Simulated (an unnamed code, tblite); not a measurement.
**The cluster W₂F₂+: spin states and exact exchange**

Aim: set other spin states of the cluster W₂F₂+ against its doublet, on many levels of theory.

Computed with the unnamed code, Gaussian basis. Level: as each input shows.

The runs, in order: quartet, relaxed (GFN1-xTB, GFN2-xTB, PBE0-D4/def2-TZVP, PBE-D4/def2-TZVP, r2SCAN-D4/def2-TZVP, revPBE-D4/def2-TZVP, B2PLYP/def2-TZVP, CAM-B3LYP-D4/def2-TZVP, PBE-QIDH/def2-TZVP, BLYP-D4/def2-TZVP, PBE+5HF/def2-TZVP, PBE+10HF/def2-TZVP, PBE+15HF/def2-TZVP, PBE+35HF/def2-TZVP, PBE+50HF/def2-TZVP, CCSD(T)/def2-TZVP, RPA/def2-TZVP); the doublet's energies come from earlier runs.

### Step 1. The relaxed structure

The geometry is that of the doublet, from an earlier relaxation (r2SCAN-D4/def2-TZVP). At that level it is the lowest of the isomers that a small search found.

4 atoms, charge 1, spin multiplicity 2.

Atoms are counted from 1 here; the program's logs count them from 0.

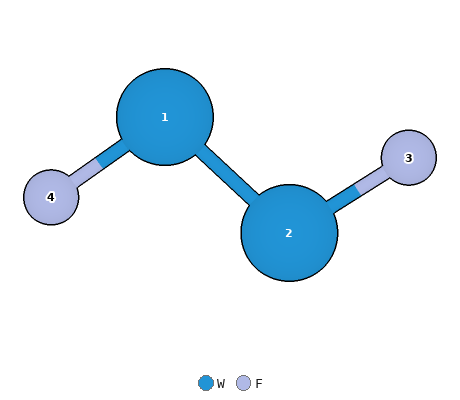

The structure; tungsten blue, fluorine light blue; atoms are numbered from 1 in the order of the file.

W takes a core potential in the def2 sets. No spin-orbit coupling is included. The ion is computed in the gas phase, without counter-ions or solvent.

### Step 2. Relaxing the quartet

The input, in.yaml:

```yaml
crystal:
  periodic: [false, false, false]
  atoms:
    - {symbol: W, position_ang: [-1.086591, 0.057321, 0.329023]}
    - {symbol: W, position_ang: [1.038462, -0.054832, -0.315917]}
    - {symbol: F, position_ang: [2.006997, 0.453065, 1.175263]}
    - {symbol: F, position_ang: [-1.958869, -0.455554, -1.188358]}
basis:
  gaussian: {orbitals: def2-TZVP}
total_charge: 1
magnetization: {spin_polarized: true, initial_magnetization: 3}
hamiltonian: {xc: r2scan, dispersion: d4}
scf: {lower_state_search: "off"}
output: {orbitals: {seedname: orbitals}}
relax: {f_tol: 0.02, max_steps: 100}
```

Command:

```sh
> dft run in.yaml --threads 4 --pin off --events-out ev --progress --plain --max-ram 3916MiB
```

Log, shortened:

```text
Functional definition: r2SCAN
  name "r2SCAN"
  cite "Furness, Kaplan, Ning, Perdew & Sun, J. Phys. Chem. Lett. 11, 8208 (2020) doi:10.1021/acs.jpclett.0c02405"
  cite "Furness, Kaplan, Ning, Perdew & Sun, J. Phys. Chem. Lett. 11, 9248 (2020) doi:10.1021/acs.jpclett.0c03077"
  parent r2scan
[...]
960 factors; their error is unknown
[...]
mean field -9078.74098956 eV, -333.6375775748 hartree, gradient 8.4e-6 eV, S^2 3.761701; 0 other end points of the search recorded, 0 dependent functions left out
[...]
reference -9078.74100703 eV, -333.6375782166 hartree; 24, 21 occupied and 118, 121 virtual orbitals, 960 factors
relax step   1: F+E_penalty+E_count = -9078.75829706 eV  Δ(F+E_penalty+E_count) = +0.000e0 eV  max|allowed force component| = 1.752e0 eV/Å  Δτ_max = 0.0000 Å  (31 SCF iters, accepted)
[...]
relax step   3: F+E_penalty+E_count = -9078.78388828 eV  Δ(F+E_penalty+E_count) = -4.537e-3 eV  max|allowed force component| = 3.330e-1 eV/Å  Δτ_max = 0.0531 Å  (38 SCF iters, accepted)
[...]
relax step   4: F+E_penalty+E_count = -9078.80722436 eV  Δ(F+E_penalty+E_count) = -2.334e-2 eV  max|allowed force component| = 1.960e-2 eV/Å  Δτ_max = 0.0549 Å  (39 SCF iters, accepted)
Total energy: -9078.80724183 eV, -333.6400123007 hartree
Atom 0 at    -1.094813     0.050885     0.310229 Å, force     0.019604     0.005527     0.015044 eV/Å
Atom 1 at     1.094981    -0.050922    -0.310466 Å, force    -0.016335    -0.003447    -0.008736 eV/Å
Atom 2 at     2.015192     0.458225     1.190006 Å, force    -0.005486     0.000976     0.003798 eV/Å
Atom 3 at    -2.015361    -0.458188    -1.189757 Å, force     0.002217    -0.003056    -0.010107 eV/Å
Dipole moment:    -0.000146    -0.000046    -0.000168 e Å
Checks for a lower state left out: stability, starts, cluster_reference, orbital_swaps, neighbouring_geometries, increment
```

Wall time 24 s (4 threads of Intel Xeon at 2.50GHz, shared host).

Along the way:

```csv
step,energy from step 1 (eV),largest force component (eV/Å)
1,0.0000,1.7515
2,-0.0211,1.0161
3,-0.0256,0.3330
4,-0.0489,0.0196
```

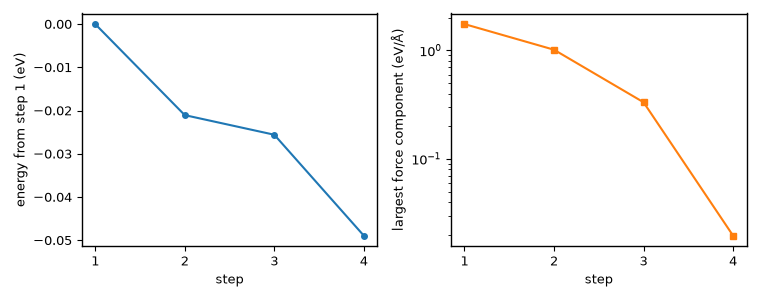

Energy and largest force along the relaxation.

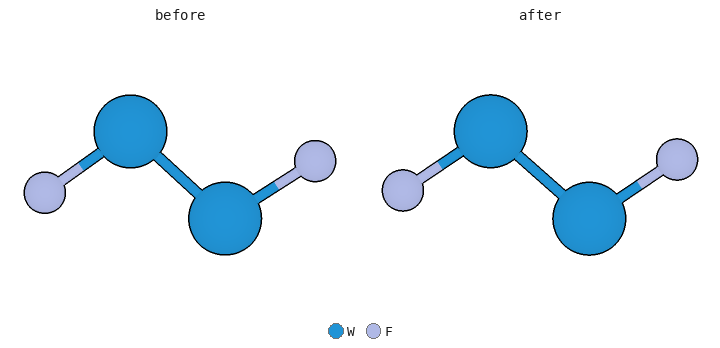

The geometry before (left) and after (right).

Close pairs (by a distance rule), those that changed most:

```csv
bond,before (Å),after (Å),change (Å)
W1–W2,2.224,2.278,+0.055
W2–F3,1.849,1.832,-0.017
W1–F4,1.824,1.832,+0.008
```

### Step 3. Quartet, first pass, PBE0-D4/def2-SVP

start.molden holds the orbitals of an earlier run on this state, given as this run's starting guess.

The input, in.yaml:

```yaml
crystal:
  periodic: [false, false, false]
  atoms:
    - {symbol: W, position_ang: [-1.094813, 0.050885, 0.310229]}
    - {symbol: W, position_ang: [1.094981, -0.050922, -0.310466]}
    - {symbol: F, position_ang: [2.015192, 0.458225, 1.190006]}
    - {symbol: F, position_ang: [-2.015361, -0.458188, -1.189757]}
basis:
  gaussian: {orbitals: def2-SVP, initial_orbitals: start.molden}
total_charge: 1
magnetization: {spin_polarized: true, initial_magnetization: 3}
hamiltonian: {xc: pbe0, dispersion: d4}
output: {orbitals: {seedname: orbitals}}
```

Same command.

Log, shortened:

```text
Functional definition: PBE0
  name "PBE0"
  cite "Adamo & Barone, J. Chem. Phys. 110, 6158 (1999) doi:10.1063/1.478522"
  cite "Perdew, Burke & Ernzerhof, Phys. Rev. Lett. 77, 3865 (1996) doi:10.1103/PhysRevLett.77.3865"
  parent pbe
[...]
886 factors; integrals over basis functions are off by at most 6.3e-4 eV
[...]
mean field -9065.34881695 eV, -333.1454243088 hartree, gradient 5.3e-6 eV, S^2 3.770641; 7 other end points of the search recorded, 0 dependent functions left out
reference -9065.34885955 eV, -333.1454258742 hartree; 24, 21 occupied and 68, 71 virtual orbitals, 886 factors
Total energy: -9065.42740406 eV, -333.1483123319 hartree
```

Wall time 13 s (4 threads of Intel Xeon at 2.50GHz, shared host).

HOMO -11.49 eV, LUMO -8.98 eV (over both spins); ⟨S²⟩ 3.771 (pure: 3.75).

### Step 4. Quartet, GFN1-xTB

Tight binding, by tblite at 300 K electronic temperature and without a spin-polarisation term:

```python
tblite.interface.Calculator('GFN1-xTB', numbers, positions, charge=1, uhf=3).singlepoint()
```

Energy -384.6828 eV.

### Step 5. Quartet, GFN2-xTB

Tight binding, by tblite at 300 K electronic temperature and without a spin-polarisation term:

```python
tblite.interface.Calculator('GFN2-xTB', numbers, positions, charge=1, uhf=3).singlepoint()
```

Energy -373.1973 eV.

### Step 6. Quartet, PBE0-D4/def2-TZVP

in.yaml: that of step 3 with these lines changed.

```diff
@@ -8,3 +8,3 @@
 basis:
-  gaussian: {orbitals: def2-SVP, initial_orbitals: start.molden}
+  gaussian: {orbitals: def2-TZVP, initial_orbitals: start.molden}
 total_charge: 1
@@ -12,2 +12,3 @@
 hamiltonian: {xc: pbe0, dispersion: d4}
+scf: {omitted_lower_state_checks: [starts]}
 output: {orbitals: {seedname: orbitals}}
```

Launched as before.

Log, shortened:

```text
Functional definition: PBE0
  name "PBE0"
  cite "Adamo & Barone, J. Chem. Phys. 110, 6158 (1999) doi:10.1063/1.478522"
  cite "Perdew, Burke & Ernzerhof, Phys. Rev. Lett. 77, 3865 (1996) doi:10.1103/PhysRevLett.77.3865"
  parent pbe
[...]
1112 factors; their error is unknown
[...]
mean field -9072.73170513 eV, -333.4167404453 hartree, gradient 6.0e-6 eV, S^2 3.771379; 0 other end points of the search recorded, 0 dependent functions left out
reference -9072.73173879 eV, -333.4167416822 hartree; 24, 21 occupied and 118, 121 virtual orbitals, 1112 factors
Total energy: -9072.81028331 eV, -333.4196281399 hartree
Checks for a lower state left out: starts
```

It took 16 s on 4 threads of Intel Xeon at 2.50GHz, shared host.

From the report: HOMO -11.46 eV, LUMO -8.99 eV (over both spins); ⟨S²⟩ 3.771 (pure: 3.75).

### Step 7. Quartet, PBE-D4/def2-TZVP

in.yaml: that of step 6 with these lines changed.

```diff
@@ -11,3 +11,3 @@
 magnetization: {spin_polarized: true, initial_magnetization: 3}
-hamiltonian: {xc: pbe0, dispersion: d4}
+hamiltonian: {xc: pbe, dispersion: d4}
 scf: {omitted_lower_state_checks: [starts]}
```

The command is unchanged.

Log:

```text
Functional definition: PBE
  name "PBE"
  cite "Perdew, Burke & Ernzerhof, Phys. Rev. Lett. 77, 3865 (1996) doi:10.1103/PhysRevLett.77.3865"
  parent pbe
  parameter kappa = 0.804
  parameter beta = 0.06672455060314922
  exchange = pbe_x(kappa = kappa, mu = beta*pi^2/3)
  correlation = pbe_c(beta = beta)
these checks for a lower state are left out or cut short: starts
960 factors; their error is unknown
mean field evaluation 1: about -9076.3514 eV, gradient 6.8e0 eV
mean field evaluation 2: about -9076.5441 eV, gradient 2.7e-1 eV
mean field evaluation 4: about -9076.5370 eV, gradient 1.1e-1 eV
mean field evaluation 8: about -9076.5371 eV, gradient 2.0e-5 eV
mean field -9076.53708321 eV, -333.5565855102 hartree, gradient 2.0e-5 eV, S^2 3.755824; 0 other end points of the search recorded, 0 dependent functions left out
reference -9076.53712901 eV, -333.5565871934 hartree; 24, 21 occupied and 118, 121 virtual orbitals, 960 factors
Total energy: -9076.62947658 eV, -333.5599809038 hartree
Checks for a lower state left out: starts
```

Wall time 4.2 s (4 threads of Intel Xeon at 2.50GHz, shared host).

HOMO -10.36 eV, LUMO -9.94 eV (over both spins); ⟨S²⟩ 3.756 (pure: 3.75).

### Step 8. Quartet, r2SCAN-D4/def2-TZVP

in.yaml: that of step 7 with these lines changed.

```diff
@@ -11,3 +11,3 @@
 magnetization: {spin_polarized: true, initial_magnetization: 3}
-hamiltonian: {xc: pbe, dispersion: d4}
+hamiltonian: {xc: r2scan, dispersion: d4}
 scf: {omitted_lower_state_checks: [starts]}
```

The command is unchanged.

Log:

```text
Functional definition: r2SCAN
  name "r2SCAN"
  cite "Furness, Kaplan, Ning, Perdew & Sun, J. Phys. Chem. Lett. 11, 8208 (2020) doi:10.1021/acs.jpclett.0c02405"
  cite "Furness, Kaplan, Ning, Perdew & Sun, J. Phys. Chem. Lett. 11, 9248 (2020) doi:10.1021/acs.jpclett.0c03077"
  parent r2scan
  parameter k0 = 0.174
  parameter k1 = 0.065
  parameter a1 = 4.9479
  exchange = r2scan_x(k0 = k0, k1 = k1, a1 = a1)
  correlation = r2scan_c
these checks for a lower state are left out or cut short: starts
960 factors; their error is unknown
mean field evaluation 1: about -9078.7299 eV, gradient 3.8e0 eV
mean field evaluation 2: about -9078.7984 eV, gradient 1.3e-1 eV
mean field evaluation 4: about -9078.7900 eV, gradient 2.4e-2 eV
mean field evaluation 8: about -9078.7900 eV, gradient 2.4e-5 eV
mean field -9078.78998125 eV, -333.6393779860 hartree, gradient 1.5e-5 eV, S^2 3.765311; 0 other end points of the search recorded, 0 dependent functions left out
reference -9078.78999872 eV, -333.6393786282 hartree; 24, 21 occupied and 118, 121 virtual orbitals, 960 factors
Total energy: -9078.80724084 eV, -333.6400122643 hartree
Checks for a lower state left out: starts
```

Run time: 13 s. Hardware: 4 threads of Intel Xeon at 2.50GHz, shared host.

HOMO -10.77 eV, LUMO -9.71 eV (over both spins); ⟨S²⟩ 3.765 (pure: 3.75).

### Step 9. Quartet, revPBE-D4/def2-TZVP

in.yaml: that of step 8 with these lines changed.

```diff
@@ -11,3 +11,3 @@
 magnetization: {spin_polarized: true, initial_magnetization: 3}
-hamiltonian: {xc: r2scan, dispersion: d4}
+hamiltonian: {xc: {name: revPBE}, dispersion: d4}
 scf: {omitted_lower_state_checks: [starts]}
```

Launched as before.

Log:

```text
Functional definition: revPBE
  name "revPBE"
  cite "Zhang & Yang, Phys. Rev. Lett. 80, 890 (1998) doi:10.1103/PhysRevLett.80.890"
  cite "Perdew, Burke & Ernzerhof, Phys. Rev. Lett. 77, 3865 (1996) doi:10.1103/PhysRevLett.77.3865"
  parameter kappa = 1.245
  parameter beta = 0.06672455060314922
  exchange = pbe_x(kappa = kappa, mu = beta*pi^2/3)
  correlation = pbe_c(beta = beta)
these checks for a lower state are left out or cut short: starts
960 factors; their error is unknown
mean field evaluation 1: about -9081.4493 eV, gradient 7.7e0 eV
mean field evaluation 2: about -9081.6217 eV, gradient 3.2e-1 eV
mean field evaluation 4: about -9081.6155 eV, gradient 1.1e-1 eV
mean field evaluation 8: about -9081.6156 eV, gradient 1.7e-5 eV
mean field -9081.61557417 eV, -333.7432166105 hartree, gradient 1.7e-5 eV, S^2 3.756593; 0 other end points of the search recorded, 0 dependent functions left out
reference -9081.61563187 eV, -333.7432187312 hartree; 24, 21 occupied and 118, 121 virtual orbitals, 960 factors
Total energy: -9081.80484041 eV, -333.7501720167 hartree
Checks for a lower state left out: starts
```

It took 4.5 s on 4 threads of Intel Xeon at 2.50GHz, shared host.

Report: HOMO -10.31 eV, LUMO -9.74 eV (over both spins); ⟨S²⟩ 3.757 (pure: 3.75).

### Step 10. Quartet, B2PLYP/def2-TZVP

in.yaml: that of step 9 with these lines changed.

```diff
@@ -11,4 +11,3 @@
 magnetization: {spin_polarized: true, initial_magnetization: 3}
-hamiltonian: {xc: {name: revPBE}, dispersion: d4}
+hamiltonian: {xc: {name: B2PLYP}}
 scf: {omitted_lower_state_checks: [starts]}
-output: {orbitals: {seedname: orbitals}}
```

Same command.

Log, shortened:

```text
Functional definition: B2PLYP
  name "B2PLYP"
  cite "Grimme, J. Chem. Phys. 124, 034108 (2006) doi:10.1063/1.2148954"
  cite "Becke, Phys. Rev. A 38, 3098 (1988) doi:10.1103/PhysRevA.38.3098"
  cite "Lee, Yang & Parr, Phys. Rev. B 37, 785 (1988) doi:10.1103/PhysRevB.37.785"
[...]
1158 factors; integrals over basis functions are off by at most 6.8e-4 eV
[...]
mean field -9056.87862123 eV, -332.8341503573 hartree, gradient 6.4e-6 eV, S^2 4.053451; 0 other end points of the search recorded, 0 dependent functions left out
2 core orbitals not correlated: weight in the atoms' cores, before any rotation towards them, 1.000 or more for the frozen orbitals, at most 0.000 for the correlated occupied ones
reference -9056.87876348 eV, -332.8341555851 hartree; 22, 19 occupied and 118, 121 virtual orbitals, 1158 factors
second order -41.14914058 eV of doubles, -0.00000000 eV of singles
Total energy: -9067.98903144 eV, -333.2424504017 hartree
Checks for a lower state left out: starts
```

Run time: 13 s. Hardware: 4 threads of Intel Xeon at 2.50GHz, shared host.

From the report: ⟨S²⟩ 4.053 (pure: 3.75). Doubts: spin contamination.

### Step 11. Quartet, CAM-B3LYP-D4/def2-TZVP

in.yaml: that of step 10 with these lines changed.

```diff
@@ -11,3 +11,4 @@
 magnetization: {spin_polarized: true, initial_magnetization: 3}
-hamiltonian: {xc: {name: B2PLYP}}
+hamiltonian: {xc: {name: CAM-B3LYP}, dispersion: d4}
 scf: {omitted_lower_state_checks: [starts]}
+output: {orbitals: {seedname: orbitals}}
```

The command is unchanged.

Log, shortened:

```text
Functional definition: CAM-B3LYP
  name "CAM-B3LYP"
  cite "Yanai, Tew & Handy, Chem. Phys. Lett. 393, 51 (2004) doi:10.1016/j.cplett.2004.06.011"
  cite "Iikura, Tsuneda, Yanai & Hirao, J. Chem. Phys. 115, 3540 (2001) doi:10.1063/1.1383587"
  cite "Becke, Phys. Rev. A 38, 3098 (1988) doi:10.1103/PhysRevA.38.3098"
  cite "Lee, Yang & Parr, Phys. Rev. B 37, 785 (1988) doi:10.1103/PhysRevB.37.785"
  cite "Vosko, Wilk & Nusair, Can. J. Phys. 58, 1200 (1980) doi:10.1139/p80-159"
[...]
  # Exact exchange under (alpha + beta erf(omega r))/r, Becke's under what is left of 1/r.
[...]
1072 factors; their error is unknown
214 factors; integrals over basis functions are off by at most 1.3e-5 eV
[...]
mean field -9073.88226737 eV, -333.4590228274 hartree, gradient 1.1e-5 eV, S^2 3.789220; 0 other end points of the search recorded, 0 dependent functions left out
reference -9073.88237778 eV, -333.4590268852 hartree; 24, 21 occupied and 118, 121 virtual orbitals, 1072 factors
Total energy: -9073.96630790 eV, -333.4621112600 hartree
Checks for a lower state left out: starts
```

It took 21 s on 4 threads of Intel Xeon at 2.50GHz, shared host.

Report: HOMO -12.73 eV, LUMO -7.97 eV (over both spins); ⟨S²⟩ 3.789 (pure: 3.75).

### Step 12. Quartet, PBE-QIDH/def2-TZVP

in.yaml: that of step 11 with these lines changed.

```diff
@@ -11,4 +11,3 @@
 magnetization: {spin_polarized: true, initial_magnetization: 3}
-hamiltonian: {xc: {name: CAM-B3LYP}, dispersion: d4}
+hamiltonian: {xc: {name: PBE-QIDH}}
 scf: {omitted_lower_state_checks: [starts]}
-output: {orbitals: {seedname: orbitals}}
```

Launched as before.

Log, shortened:

```text
Functional definition: PBE-QIDH
  name "PBE-QIDH"
  cite "Brémond, Sancho-García, Pérez-Jiménez & Adamo, J. Chem. Phys. 141, 031101 (2014) doi:10.1063/1.4890314"
  cite "Perdew, Burke & Ernzerhof, Phys. Rev. Lett. 77, 3865 (1996) doi:10.1103/PhysRevLett.77.3865"
[...]
1158 factors; integrals over basis functions are off by at most 6.8e-4 eV
[...]
mean field -9052.27797624 eV, -332.6650797724 hartree, gradient 3.4e-6 eV, S^2 4.434961; 0 other end points of the search recorded, 0 dependent functions left out
2 core orbitals not correlated: weight in the atoms' cores, before any rotation towards them, 1.000 or more for the frozen orbitals, at most 0.000 for the correlated occupied ones
reference -9052.27799006 eV, -332.6650802804 hartree; 22, 19 occupied and 118, 121 virtual orbitals, 1158 factors
second order -36.33344771 eV of doubles, -0.00000000 eV of singles
Total energy: -9064.38913930 eV, -333.1101568056 hartree
Checks for a lower state left out: starts
```

It took 11 s on 4 threads of Intel Xeon at 2.50GHz, shared host.

Report: ⟨S²⟩ 4.435 (pure: 3.75). Doubts: spin contamination.

### Step 13. Quartet, BLYP-D4/def2-TZVP

in.yaml: that of step 12 with these lines changed.

```diff
@@ -11,3 +11,4 @@
 magnetization: {spin_polarized: true, initial_magnetization: 3}
-hamiltonian: {xc: {name: PBE-QIDH}}
+hamiltonian: {xc: {name: BLYP}, dispersion: d4}
 scf: {omitted_lower_state_checks: [starts]}
+output: {orbitals: {seedname: orbitals}}
```

Same command.

Log:

```text
Functional definition: BLYP
  name "BLYP"
  cite "Becke, Phys. Rev. A 38, 3098 (1988) doi:10.1103/PhysRevA.38.3098"
  cite "Lee, Yang & Parr, Phys. Rev. B 37, 785 (1988) doi:10.1103/PhysRevB.37.785"
  parameter beta = 0.0042
  parameter a = 0.04918
  parameter b = 0.132
  parameter c = 0.2533
  parameter d = 0.349
  exchange = b88_x(beta = beta)
  correlation = lyp_c(a = a, b = b, c = c, d = d)
these checks for a lower state are left out or cut short: starts
960 factors; their error is unknown
mean field evaluation 1: about -9078.3370 eV, gradient 9.6e0 eV
mean field evaluation 2: about -9078.6179 eV, gradient 3.6e-1 eV
mean field evaluation 4: about -9078.6153 eV, gradient 1.2e-1 eV
mean field evaluation 8: about -9078.6154 eV, gradient 1.1e-5 eV
mean field -9078.61539577 eV, -333.6329620881 hartree, gradient 2.4e-5 eV, S^2 3.754372; 0 other end points of the search recorded, 0 dependent functions left out
reference -9078.61570030 eV, -333.6329732793 hartree; 24, 21 occupied and 118, 121 virtual orbitals, 960 factors
Total energy: -9078.80507829 eV, -333.6399327922 hartree
Checks for a lower state left out: starts
```

Run time: 5.5 s. Hardware: 4 threads of Intel Xeon at 2.50GHz, shared host.

Report: HOMO -10.18 eV, LUMO -10.01 eV (over both spins); ⟨S²⟩ 3.754 (pure: 3.75).

### Step 14. Quartet, PBE+5HF/def2-TZVP

in.yaml: that of step 13 with these lines changed.

```diff
@@ -11,3 +11,3 @@
 magnetization: {spin_polarized: true, initial_magnetization: 3}
-hamiltonian: {xc: {name: BLYP}, dispersion: d4}
+hamiltonian: {xc: {text: "exchange = 0.95*pbe_x + 0.05*exact_x\ncorrelation = pbe_c"}}
 scf: {omitted_lower_state_checks: [starts]}
```

Launched as before.

Log:

```text
Functional definition: unnamed
  exchange = 0.95*pbe_x + 0.05*exact_x
  correlation = pbe_c
these checks for a lower state are left out or cut short: starts
960 factors; their error is unknown
mean field evaluation 1: about -9075.6196 eV, gradient 5.5e0 eV
mean field evaluation 2: about -9075.7444 eV, gradient 2.1e-1 eV
mean field evaluation 4: about -9075.7457 eV, gradient 1.1e-1 eV
mean field evaluation 8: about -9075.7458 eV, gradient 9.5e-6 eV
mean field -9075.74581182 eV, -333.5275068230 hartree, gradient 2.7e-5 eV, S^2 3.756865; 0 other end points of the search recorded, 0 dependent functions left out
reference -9075.74585514 eV, -333.5275084151 hartree; 24, 21 occupied and 118, 121 virtual orbitals, 960 factors
Total energy: -9075.74585514 eV, -333.5275084151 hartree
Checks for a lower state left out: starts
```

Run time: 6.5 s. Hardware: 4 threads of Intel Xeon at 2.50GHz, shared host.

From the report: HOMO -10.60 eV, LUMO -9.71 eV (over both spins); ⟨S²⟩ 3.757 (pure: 3.75).

### Step 15. Quartet, PBE+10HF/def2-TZVP

in.yaml: that of step 14 with these lines changed.

```diff
@@ -11,3 +11,3 @@
 magnetization: {spin_polarized: true, initial_magnetization: 3}
-hamiltonian: {xc: {text: "exchange = 0.95*pbe_x + 0.05*exact_x\ncorrelation = pbe_c"}}
+hamiltonian: {xc: {text: "exchange = 0.90*pbe_x + 0.10*exact_x\ncorrelation = pbe_c"}}
 scf: {omitted_lower_state_checks: [starts]}
```

Launched as before.

Log:

```text
Functional definition: unnamed
  exchange = 0.90*pbe_x + 0.10*exact_x
  correlation = pbe_c
these checks for a lower state are left out or cut short: starts
960 factors; their error is unknown
mean field evaluation 1: about -9074.8878 eV, gradient 4.1e0 eV
mean field evaluation 2: about -9074.9594 eV, gradient 1.3e-1 eV
mean field evaluation 4: about -9074.9695 eV, gradient 2.4e-2 eV
mean field evaluation 8: about -9074.9695 eV, gradient 2.1e-5 eV
mean field -9074.96953569 eV, -333.4989792014 hartree, gradient 2.1e-5 eV, S^2 3.758485; 0 other end points of the search recorded, 0 dependent functions left out
reference -9074.96957656 eV, -333.4989807032 hartree; 24, 21 occupied and 118, 121 virtual orbitals, 960 factors
Total energy: -9074.96957656 eV, -333.4989807032 hartree
Checks for a lower state left out: starts
```

Wall time 6 s (4 threads of Intel Xeon at 2.50GHz, shared host).

HOMO -10.83 eV, LUMO -9.49 eV (over both spins); ⟨S²⟩ 3.758 (pure: 3.75).

[end of part 1 of 2]
